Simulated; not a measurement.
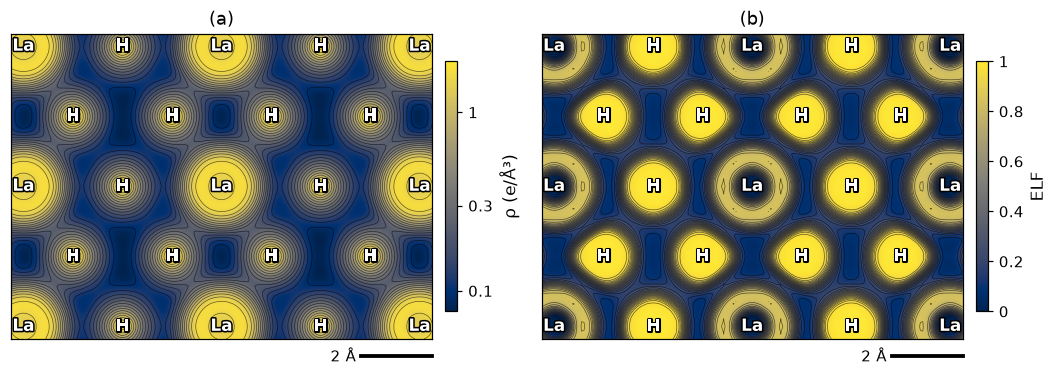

The picture shows: LaH3. (a) valence electron density; (b) electron localisation function on the (011) plane of the conventional cell.

Space group Fm-3m; a generated structure, not necessarily the stable one.

All numbers below come from DFT PBE, spin-orbit coupling, plane waves, PAW.

Core electrons are frozen (PAW), and the valence fields are smoothed inside the atomic spheres.

**What does the map show?**

The plane passes through La and H nuclei.
La–H (2.41 Å): ρ at the midpoint is about 0.38 e/Å³; the ELF climbs to about 1 towards the hydrogen.
La–H (2.78 Å): ρ at the midpoint is about 0.17 e/Å³; the ELF climbs to about 1 towards the hydrogen.
Between the atoms the lowest density in this plane is 0.08 e/Å³.
The features right at La lie inside the PAW spheres, where the map follows smoothed inner orbitals and isn't to be read closely.

**Does the calculation give a band gap?**

It is gapless in this calculation (a metal or semimetal).

Cost: the PBE single point with spin-orbit coupling behind this (4 atoms in its input) took 12 s of wall time on one thread of Intel Xeon 6975P-C (Granite Rapids), with a peak memory of 0.52 GiB. The host was shared with other jobs. The program was a development build.
